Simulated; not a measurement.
# Structure of BiIO₄

BiIO₄, orthorhombic, space group Pca2₁ (No. 29), a = 5.520 Å, b = 10.876 Å and c = 5.611 Å. Cell and atoms were relaxed with LDA.

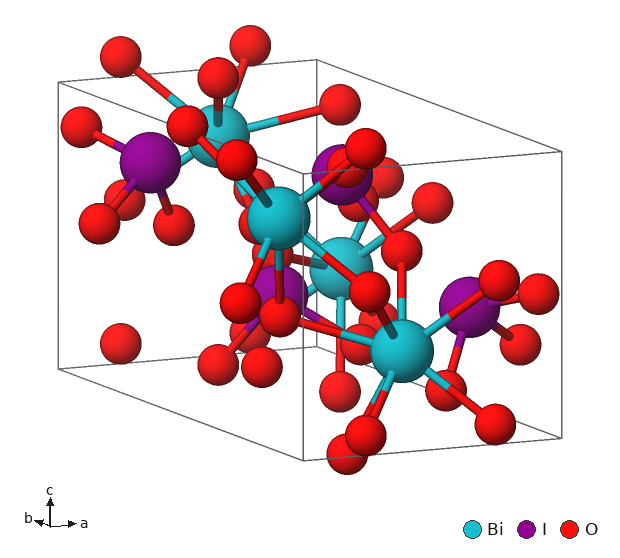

Thin lines mark the conventional cell. Atoms beyond the cell are drawn where they complete the neighbours of those inside.

Each Bi has seven O neighbours, 2.27–2.73 Å away. Each I has three O neighbours, 1.84–1.86 Å away. The bonds drawn link the atoms into layers; none run from one layer to the next.

The conventional cell holds 4 formula units in 336.8 Å³, which makes a density of 7.89 g/cm³. Whether BiIO₄ takes this structure at room conditions isn't tested here.

The run (cell relaxation, LDA, BiIO4, 24 atoms, k-mesh 5×3×5, cutoff 420 eV) took 4 min on 4 threads of Arm Neoverse V2, shared host.
